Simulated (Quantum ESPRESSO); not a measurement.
# The crystal structure of MnB

MnB (space group Pnma, No. 62), a = 5.504 Å, b = 2.950 Å and c = 4.094 Å. Cell and atoms were relaxed with PBEsol+U in Quantum ESPRESSO.

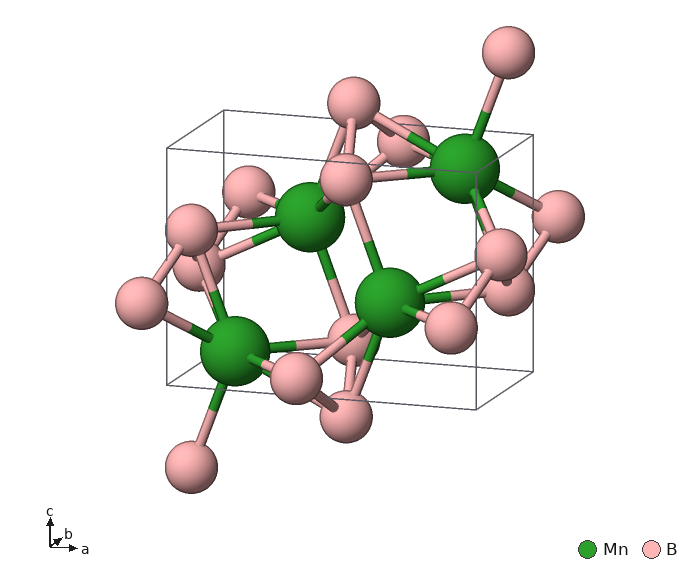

Thin lines mark the conventional cell. Atoms beyond the cell are drawn where they complete the neighbours of those inside.

Each Mn has seven B neighbours, 2.16–2.21 Å away. Each B is bound to two B and seven Mn. Taken together, the bonds run through the whole crystal in three dimensions.

The conventional cell holds 4 formula units in 66.5 Å³, which makes a density of 6.57 g/cm³.

Cost of the run (Quantum ESPRESSO's pw.x, cell relaxation, PBEsol+U, spin-polarised, MnB, 8 atoms, k-mesh 4×8×6, cutoff 612.3 eV): 14 min of wall time on 4 MPI ranks of Arm Neoverse V2, shared host.

[This study's Quantum ESPRESSO runs used version 7.5.]
